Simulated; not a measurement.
# C5H10S: a spread of methods and bases

Aim: run C5H10S under a spread of inputs, and see what each costs and gives.

Program: an electronic-structure code, Gaussian basis. Level of theory: the settings change from run to run. These are calculated values, not measurements.

### 1 The molecule

The geometry comes from an earlier relaxation with PBE0-D4 in a triple-zeta def2 set; it is a stationary point, not always the lowest conformer.

16 atoms, charge 0, spin multiplicity 1.

Atoms are counted from 1 here; the program's logs count them from 0.

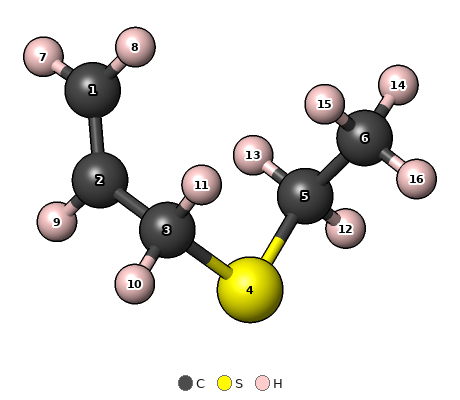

The geometry (carbon dark grey, sulfur yellow, hydrogen pink); atoms are numbered from 1 in the order of the file.

### 2 B2GP-PLYP/pcseg-2

Options: multiplicity 3.

in.yaml reads:

```yaml
crystal:
  periodic: [false, false, false]
  atoms:
    - {symbol: C, position_ang: [-1.611606, -1.478637, -0.507359]}
    - {symbol: C, position_ang: [-0.431801, -1.793248, 0.011709]}
    - {symbol: C, position_ang: [0.216042, -1.051444, 1.123836]}
    - {symbol: S, position_ang: [1.739294, -0.220691, 0.589063]}
    - {symbol: C, position_ang: [1.089445, 0.947325, -0.623484]}
    - {symbol: C, position_ang: [0.282573, 2.085927, -0.032704]}
    - {symbol: H, position_ang: [-2.035548, -2.036489, -1.334037]}
    - {symbol: H, position_ang: [-2.199636, -0.654170, -0.115365]}
    - {symbol: H, position_ang: [0.142598, -2.616220, -0.406818]}
    - {symbol: H, position_ang: [0.552223, -1.731388, 1.911359]}
    - {symbol: H, position_ang: [-0.468705, -0.331559, 1.577474]}
    - {symbol: H, position_ang: [1.979326, 1.325679, -1.132728]}
    - {symbol: H, position_ang: [0.507278, 0.390985, -1.362795]}
    - {symbol: H, position_ang: [-0.032583, 2.778471, -0.818673]}
    - {symbol: H, position_ang: [-0.620130, 1.721815, 0.462373]}
    - {symbol: H, position_ang: [0.868427, 2.640945, 0.702250]}
basis:
  gaussian: {orbitals: pcseg-2}
magnetization: {spin_polarized: true, initial_magnetization: 2}
hamiltonian: {xc: {name: B2GP-PLYP}}
output: {forces: true}
```

Started as:

```bash
$ dft run in.yaml --threads 2 --pin off --events-out ev --progress --plain --max-ram 22528MiB --backend cuda --devices 0, --max-vram 18GiB
```

The program printed, cut to the lines that bear on the results:

```text
Functional definition: B2GP-PLYP
  name "B2GP-PLYP"
  cite "Karton, Tarnopolsky, Lamère, Schatz & Martin, J. Phys. Chem. A 112, 12868 (2008) doi:10.1021/jp801805p"
  cite "Becke, Phys. Rev. A 38, 3098 (1988) doi:10.1103/PhysRevA.38.3098"
  cite "Lee, Yang & Parr, Phys. Rev. B 37, 785 (1988) doi:10.1103/PhysRevB.37.785"
[...]
1896 factors; integrals over basis functions are off by at most 9.7e-4 eV
[...]
mean field -16158.93651426 eV, -593.8299639783 hartree, gradient 2.1e-6 eV, S^2 2.014174; 2 other end points of the search recorded, 0 dependent functions left out
10 core orbitals not correlated: weight in the atoms' cores, before any rotation towards them, 1.000 or more for the frozen orbitals, at most 0.000 for the correlated occupied ones
reference -16158.93667198 eV, -593.8299697745 hartree; 19, 17 occupied and 295, 297 virtual orbitals, 1896 factors
second order -30.39125987 eV of doubles, -0.00000000 eV of singles
[...]
Total energy: -16169.87752553 eV, -594.2320387266 hartree
Atom 0 at    -1.611606    -1.478637    -0.507359 Å, force    -8.841905     2.541000    -3.899275 eV/Å
Atom 1 at    -0.431801    -1.793248     0.011709 Å, force     8.981165    -2.556248     4.063350 eV/Å
Atom 2 at     0.216042    -1.051444     1.123836 Å, force    -0.773083    -0.556038    -0.227803 eV/Å
Atom 3 at     1.739294    -0.220691     0.589063 Å, force     0.552965     0.184730     0.100344 eV/Å
Atom 4 at     1.089445     0.947325    -0.623484 Å, force     0.004727    -0.041254    -0.336630 eV/Å
Atom 5 at     0.282573     2.085927    -0.032704 Å, force    -0.148871     0.220400     0.074617 eV/Å
Atom 6 at    -2.035548    -2.036489    -1.334037 Å, force    -0.009886     0.235613     0.247439 eV/Å
Atom 7 at    -2.199636    -0.654170    -0.115365 Å, force     0.058738    -0.274089    -0.205247 eV/Å
Atom 8 at     0.142598    -2.616220    -0.406818 Å, force    -0.086130     0.264349     0.192185 eV/Å
Atom 9 at     0.552223    -1.731388     1.911359 Å, force     0.073905     0.146533    -0.057467 eV/Å
Atom 10 at    -0.468705    -0.331559     1.577474 Å, force     0.120004    -0.109262    -0.051307 eV/Å
Atom 11 at     1.979326     1.325679    -1.132728 Å, force    -0.179569    -0.051461     0.075389 eV/Å
Atom 12 at     0.507278     0.390985    -1.362795 Å, force     0.134668     0.147423     0.097156 eV/Å
Atom 13 at    -0.032583     2.778471    -0.818673 Å, force     0.051903    -0.117948     0.139161 eV/Å
Atom 14 at    -0.620130     1.721815     0.462373 Å, force     0.160251     0.068269    -0.078884 eV/Å
Atom 15 at     0.868427     2.640945     0.702250 Å, force    -0.098881    -0.102018    -0.133028 eV/Å
Dipole moment:    -0.263374     0.071370    -0.106834 e Å
```

Run time: 13 s. Hardware: 1 × H100 (card shared with other runs) with 2 threads of AMD EPYC 7R13, shared host; peak host memory 1.9 GiB.

Largest force 10.184 eV/Å, dipole 1.41 D, ⟨S²⟩ 2.014.

### 3 PBE-QIDH/def2-mTZVPP

Set apart from the defaults: a grid of angular degree 23, the search for lower states set to full.

in.yaml: that of step 2 with these lines changed.

```diff
@@ -20,5 +20,5 @@
 basis:
-  gaussian: {orbitals: pcseg-2}
-magnetization: {spin_polarized: true, initial_magnetization: 2}
-hamiltonian: {xc: {name: B2GP-PLYP}}
+  gaussian: {orbitals: def2-mTZVPP, final_grid: {core_spheres: 8, valence_spheres: 7, degree: 23}}
+hamiltonian: {xc: {name: PBE-QIDH}}
+scf: {lower_state_search: full}
 output: {forces: true}
```

Started as:

```bash
$ dft run in.yaml --threads 2 --pin off --events-out ev --progress --plain --max-ram 22528MiB --backend cpu
```

The program printed, cut to the lines that bear on the results:

```text
Functional definition: PBE-QIDH
  name "PBE-QIDH"
  cite "Brémond, Sancho-García, Pérez-Jiménez & Adamo, J. Chem. Phys. 141, 031101 (2014) doi:10.1063/1.4890314"
  cite "Perdew, Burke & Ernzerhof, Phys. Rev. Lett. 77, 3865 (1996) doi:10.1103/PhysRevLett.77.3865"
[...]
1601 factors; integrals over basis functions are off by at most 9.1e-4 eV
[...]
mean field -16160.89101647 eV, -593.9017906099 hartree, gradient 2.5e-6 eV, S^2 0.000000; 0 other end points of the search recorded, 0 dependent functions left out
10 core orbitals not correlated: weight in the atoms' cores, before any rotation towards them, 1.000 or more for the frozen orbitals, at most 0.000 for the correlated occupied ones
reference -16160.89102866 eV, -593.9017910579 hartree; 18, 18 occupied and 144, 144 virtual orbitals, 1601 factors
second order -27.19371409 eV of doubles, -0.00000000 eV of singles
[...]
Atom 6 at    -2.035548    -2.036489    -1.334037 Å, force     0.078180     0.083550     0.139772 eV/Å
Atom 7 at    -2.199636    -0.654170    -0.115365 Å, force     0.100718    -0.136347    -0.067267 eV/Å
Atom 8 at     0.142598    -2.616220    -0.406818 Å, force    -0.096658     0.126498     0.063805 eV/Å
Atom 9 at     0.552223    -1.731388     1.911359 Å, force    -0.080067     0.082961    -0.119888 eV/Å
Atom 10 at    -0.468705    -0.331559     1.577474 Å, force     0.097089    -0.094556    -0.070586 eV/Å
Atom 11 at     1.979326     1.325679    -1.132728 Å, force    -0.135816    -0.037611     0.079748 eV/Å
Atom 12 at     0.507278     0.390985    -1.362795 Å, force     0.077636     0.088325     0.112267 eV/Å
Atom 13 at    -0.032583     2.778471    -0.818673 Å, force     0.057604    -0.118256     0.108411 eV/Å
Atom 14 at    -0.620130     1.721815     0.462373 Å, force     0.141855     0.033963    -0.074491 eV/Å
Atom 15 at     0.868427     2.640945     0.702250 Å, force    -0.071858    -0.096439    -0.113899 eV/Å
Dipole moment:    -0.286621     0.082944    -0.109005 e Å
```

Run time: 14 s. Hardware: 2 threads of AMD EPYC 7R13, shared host; peak memory 0.66 GiB.

Largest force 0.286 eV/Å, dipole 1.53 D.

### 4 SPW92/pcseg-2

This run has atoms shaken by 0.08 Å, the search for lower states set to full.

in.yaml reads:

```yaml
crystal:
  periodic: [false, false, false]
  atoms:
    - {symbol: C, position_ang: [-1.577732, -1.434623, -0.518604]}
    - {symbol: C, position_ang: [-0.485446, -1.879991, 0.016799]}
    - {symbol: C, position_ang: [0.146398, -0.958361, 1.120858]}
    - {symbol: S, position_ang: [1.795056, -0.241556, 0.539438]}
    - {symbol: C, position_ang: [1.181693, 0.806036, -0.488481]}
    - {symbol: C, position_ang: [0.367280, 2.064323, -0.096666]}
    - {symbol: H, position_ang: [-1.798344, -1.948032, -1.420672]}
    - {symbol: H, position_ang: [-2.257292, -0.631181, -0.074763]}
    - {symbol: H, position_ang: [0.042196, -2.784030, -0.263183]}
    - {symbol: H, position_ang: [0.545300, -1.710587, 1.873090]}
    - {symbol: H, position_ang: [-0.347824, -0.282554, 1.626177]}
    - {symbol: H, position_ang: [1.951597, 1.346748, -1.122215]}
    - {symbol: H, position_ang: [0.358242, 0.499330, -1.412635]}
    - {symbol: H, position_ang: [-0.161823, 2.825916, -0.883953]}
    - {symbol: H, position_ang: [-0.511887, 1.694958, 0.517505]}
    - {symbol: H, position_ang: [0.834337, 2.598738, 0.770527]}
basis:
  gaussian: {orbitals: pcseg-2}
hamiltonian: {xc: {name: SPW92}}
scf: {lower_state_search: full}
output: {forces: true}
```

Started as:

```bash
$ dft run in.yaml --threads 2 --pin off --events-out ev --progress --plain --max-ram 22528MiB --backend cuda --devices 0, --max-vram 18GiB
```

The program printed, cut to the lines that bear on the results:

```text
Functional definition: SPW92
  name "SPW92"
  cite "Dirac, Proc. Camb. Phil. Soc. 26, 376 (1930) doi:10.1017/S0305004100016108"
  cite "Slater, Phys. Rev. 81, 385 (1951) doi:10.1103/PhysRev.81.385"
  cite "Perdew & Wang, Phys. Rev. B 45, 13244 (1992) doi:10.1103/PhysRevB.45.13244"
[...]
1570 factors; their error is unknown
[...]
mean field -16094.90614364 eV, -591.4768912597 hartree, gradient 2.3e-5 eV, S^2 0.000000; 0 other end points of the search recorded, 0 dependent functions left out
[...]
reference -16094.90619800 eV, -591.4768932572 hartree; 28, 28 occupied and 296, 296 virtual orbitals, 1570 factors
Total energy: -16094.90619800 eV, -591.4768932572 hartree
Atom 0 at    -1.577732    -1.434623    -0.518604 Å, force    -1.857527     0.839631    -0.365367 eV/Å
Atom 1 at    -0.485446    -1.879991     0.016799 Å, force     1.892116     3.024692     3.280331 eV/Å
[...]
Atom 6 at    -1.798344    -1.948032    -1.420672 Å, force    -1.381874    -0.470764    -1.017474 eV/Å
Atom 7 at    -2.257292    -0.631181    -0.074763 Å, force     1.124271    -0.719333    -0.827180 eV/Å
Atom 8 at     0.042196    -2.784030    -0.263183 Å, force     0.383476    -0.013065    -0.320013 eV/Å
Atom 9 at     0.545300    -1.710587     1.873090 Å, force    -0.280490     0.760923    -0.164471 eV/Å
Atom 10 at    -0.347824    -0.282554     1.626177 Å, force    -3.304816     3.788168     2.210776 eV/Å
Atom 11 at     1.951597     1.346748    -1.122215 Å, force     0.121572    -1.121752     0.376884 eV/Å
Atom 12 at     0.358242     0.499330    -1.412635 Å, force     2.157173    -0.524680     1.933261 eV/Å
Atom 13 at    -0.161823     2.825916    -0.883953 Å, force     1.743795    -1.919281     1.339327 eV/Å
Atom 14 at    -0.511887     1.694958     0.517505 Å, force     0.093145     0.070991    -0.716900 eV/Å
Atom 15 at     0.834337     2.598738     0.770527 Å, force     0.357547     0.361369    -0.803017 eV/Å
Dipole moment:    -0.233515    -0.003588    -0.020575 e Å
```

Run time: 2.5 s. Hardware: 1 × H100 (card shared with other runs) with 2 threads of AMD EPYC 7R13, shared host; peak host memory 0.86 GiB.

Largest force 10.526 eV/Å, dipole 1.13 D.

### 5 SVWN5/cc-pVTZ

Options: unrestricted orbitals, a grid of angular degree 47, finite nuclei, relativity set to none, the search for lower states set to light.

in.yaml reads:

```yaml
crystal:
  periodic: [false, false, false]
  atoms:
    - {symbol: C, position_ang: [-1.611606, -1.478637, -0.507359]}
    - {symbol: C, position_ang: [-0.431801, -1.793248, 0.011709]}
    - {symbol: C, position_ang: [0.216042, -1.051444, 1.123836]}
    - {symbol: S, position_ang: [1.739294, -0.220691, 0.589063]}
    - {symbol: C, position_ang: [1.089445, 0.947325, -0.623484]}
    - {symbol: C, position_ang: [0.282573, 2.085927, -0.032704]}
    - {symbol: H, position_ang: [-2.035548, -2.036489, -1.334037]}
    - {symbol: H, position_ang: [-2.199636, -0.654170, -0.115365]}
    - {symbol: H, position_ang: [0.142598, -2.616220, -0.406818]}
    - {symbol: H, position_ang: [0.552223, -1.731388, 1.911359]}
    - {symbol: H, position_ang: [-0.468705, -0.331559, 1.577474]}
    - {symbol: H, position_ang: [1.979326, 1.325679, -1.132728]}
    - {symbol: H, position_ang: [0.507278, 0.390985, -1.362795]}
    - {symbol: H, position_ang: [-0.032583, 2.778471, -0.818673]}
    - {symbol: H, position_ang: [-0.620130, 1.721815, 0.462373]}
    - {symbol: H, position_ang: [0.868427, 2.640945, 0.702250]}
basis:
  gaussian: {orbitals: cc-pVTZ, final_grid: {core_spheres: 20, valence_spheres: 16, degree: 47}, nuclear_model: gaussian}
magnetization: {spin_polarized: true, initial_magnetization: 0}
hamiltonian: {xc: {name: SVWN5}, pseudopotentials: {relativity: none}}
scf: {lower_state_search: light}
output: {forces: true}
```

The command is unchanged.

The program printed, cut to the lines that bear on the results:

```text
Functional definition: SVWN5
  name "SVWN5"
  cite "Dirac, Proc. Camb. Phil. Soc. 26, 376 (1930) doi:10.1017/S0305004100016108"
  cite "Slater, Phys. Rev. 81, 385 (1951) doi:10.1103/PhysRev.81.385"
  cite "Vosko, Wilk & Nusair, Can. J. Phys. 58, 1200 (1980) doi:10.1139/p80-159"
[...]
1688 factors; their error is unknown
[...]
mean field -16097.84284612 eV, -591.5848130852 hartree, gradient 3.7e-5 eV, S^2 0.000000; 0 other end points of the search recorded, 0 dependent functions left out
[...]
reference -16097.84288857 eV, -591.5848146450 hartree; 28, 28 occupied and 296, 296 virtual orbitals, 1688 factors
Total energy: -16097.84288857 eV, -591.5848146450 hartree
Atom 0 at    -1.611606    -1.478637    -0.507359 Å, force     0.235532    -0.022250     0.065020 eV/Å
Atom 1 at    -0.431801    -1.793248     0.011709 Å, force     0.078521     0.403026     0.364292 eV/Å
[...]
Atom 6 at    -2.035548    -2.036489    -1.334037 Å, force    -0.114588    -0.168865    -0.239886 eV/Å
Atom 7 at    -2.199636    -0.654170    -0.115365 Å, force    -0.158667     0.264919     0.150478 eV/Å
Atom 8 at     0.142598    -2.616220    -0.406818 Å, force     0.196546    -0.245015    -0.119201 eV/Å
Atom 9 at     0.552223    -1.731388     1.911359 Å, force     0.112912    -0.171790     0.212935 eV/Å
Atom 10 at    -0.468705    -0.331559     1.577474 Å, force    -0.237134     0.251391     0.117746 eV/Å
Atom 11 at     1.979326     1.325679    -1.132728 Å, force     0.244866     0.074982    -0.129294 eV/Å
Atom 12 at     0.507278     0.390985    -1.362795 Å, force    -0.196239    -0.206178    -0.209299 eV/Å
Atom 13 at    -0.032583     2.778471    -0.818673 Å, force    -0.086966     0.170882    -0.192277 eV/Å
Atom 14 at    -0.620130     1.721815     0.462373 Å, force    -0.253181    -0.135907     0.146886 eV/Å
Atom 15 at     0.868427     2.640945     0.702250 Å, force     0.158487     0.132030     0.198181 eV/Å
Dipole moment:    -0.251877     0.076239    -0.092351 e Å
```

Run time: 3.1 s. Hardware: 1 × H100 (card shared with other runs) with 2 threads of AMD EPYC 7R13, shared host; peak host memory 0.93 GiB.

Largest force 0.604 eV/Å, dipole 1.34 D, ⟨S²⟩ 0.000.

### 6 HSE06/STO-3G

This run has a point charge of 0.50 e beside it.

in.yaml: that of step 5 with these lines changed.

```diff
@@ -20,6 +20,3 @@
 basis:
-  gaussian: {orbitals: cc-pVTZ, final_grid: {core_spheres: 20, valence_spheres: 16, degree: 47}, nuclear_model: gaussian}
-magnetization: {spin_polarized: true, initial_magnetization: 0}
-hamiltonian: {xc: {name: SVWN5}, pseudopotentials: {relativity: none}}
-scf: {lower_state_search: light}
-output: {forces: true}
+  gaussian: {orbitals: STO-3G, point_charges: [{charge: 0.50, position_ang: [5.188, -0.139, 0.035]}]}
+hamiltonian: {xc: {name: HSE06}}
```

Started as:

```bash
$ dft run in.yaml --threads 2 --pin off --events-out ev --progress --plain --max-ram 22528MiB --backend cpu
```

The program printed, cut to the lines that bear on the results:

```text
Functional definition: HSE06
  name "HSE06"
  cite "Heyd, Scuseria & Ernzerhof, J. Chem. Phys. 118, 8207 (2003) doi:10.1063/1.1564060"
  cite "Krukau, Vydrov, Izmaylov & Scuseria, J. Chem. Phys. 125, 224106 (2006) doi:10.1063/1.2404663"
  cite "Heyd & Scuseria, J. Chem. Phys. 120, 7274 (2004) doi:10.1063/1.1668634"
  cite "Ernzerhof & Perdew, J. Chem. Phys. 109, 3313 (1998) doi:10.1063/1.476928"
  cite "Perdew, Burke & Ernzerhof, Phys. Rev. Lett. 77, 3865 (1996) doi:10.1103/PhysRevLett.77.3865"
  parent pbe
[...]
  # The whole range is PBE's own exchange, as in plane waves. The composition of these papers is wPBEh.
[...]
591 factors; integrals over basis functions are off by at most 4.1e-5 eV
103 factors; integrals over basis functions are off by at most 1.9e-7 eV
[...]
mean field -15989.04583199 eV, -587.5865965611 hartree, gradient 6.3e-5 eV, S^2 0.000000; 0 other end points of the search recorded, 0 dependent functions left out
reference -15989.04586046 eV, -587.5865976073 hartree; 28, 28 occupied and 16, 16 virtual orbitals, 591 factors
Total energy: -15989.04586046 eV, -587.5865976073 hartree
```

Wall time 1.1 s (2 threads of AMD EPYC 7R13, shared host).

### 7 B3LYP/def2-TZVPD

Set apart from the defaults: atoms shaken by 0.08 Å, D3(BJ) with three-body dispersion.

in.yaml reads:

```yaml
crystal:
  periodic: [false, false, false]
  atoms:
    - {symbol: C, position_ang: [-1.639027, -1.498380, -0.488035]}
    - {symbol: C, position_ang: [-0.386744, -1.705711, 0.059599]}
    - {symbol: C, position_ang: [0.351927, -1.112263, 1.042145]}
    - {symbol: S, position_ang: [1.731719, -0.205421, 0.616006]}
    - {symbol: C, position_ang: [1.030666, 1.032904, -0.652635]}
    - {symbol: C, position_ang: [0.347960, 2.167834, -0.052301]}
    - {symbol: H, position_ang: [-2.052668, -1.951758, -1.200046]}
    - {symbol: H, position_ang: [-2.156863, -0.582993, -0.084579]}
    - {symbol: H, position_ang: [0.126237, -2.599961, -0.438668]}
    - {symbol: H, position_ang: [0.541151, -1.766552, 1.982495]}
    - {symbol: H, position_ang: [-0.394416, -0.258849, 1.560990]}
    - {symbol: H, position_ang: [1.852500, 1.238111, -0.918294]}
    - {symbol: H, position_ang: [0.405557, 0.465305, -1.468893]}
    - {symbol: H, position_ang: [-0.076389, 2.789051, -0.700151]}
    - {symbol: H, position_ang: [-0.604795, 1.785963, 0.450540]}
    - {symbol: H, position_ang: [1.088242, 2.503321, 0.552170]}
basis:
  gaussian: {orbitals: def2-TZVPD}
hamiltonian: {xc: {name: B3LYP}, dispersion: d3bjatm}
```

Started as:

```bash
$ dft run in.yaml --threads 2 --pin off --events-out ev --progress --plain --max-ram 22528MiB --backend cuda --devices 0, --max-vram 18GiB
```

The program printed, cut to the lines that bear on the results:

```text
Functional definition: B3LYP
  name "B3LYP"
  cite "Stephens, Devlin, Chabalowski & Frisch, J. Phys. Chem. 98, 11623 (1994) doi:10.1021/j100096a001"
  cite "Becke, Phys. Rev. A 38, 3098 (1988) doi:10.1103/PhysRevA.38.3098"
  cite "Lee, Yang & Parr, Phys. Rev. B 37, 785 (1988) doi:10.1103/PhysRevB.37.785"
  cite "Vosko, Wilk & Nusair, Can. J. Phys. 58, 1200 (1980) doi:10.1139/p80-159"
[...]
1676 factors; their error is unknown
[...]
mean field -16182.49767803 eV, -594.6958207769 hartree, gradient 5.2e-5 eV, S^2 0.000000; 0 other end points of the search recorded, 0 dependent functions left out
reference -16182.49801675 eV, -594.6958332243 hartree; 28, 28 occupied and 293, 293 virtual orbitals, 1676 factors
Total energy: -16183.18165105 eV, -594.7209563216 hartree
```

Run time: 2.5 s. Hardware: 1 × H100 (card shared with other runs) with 2 threads of AMD EPYC 7R13, shared host; peak host memory 0.88 GiB.

[end of part 1 of 2]
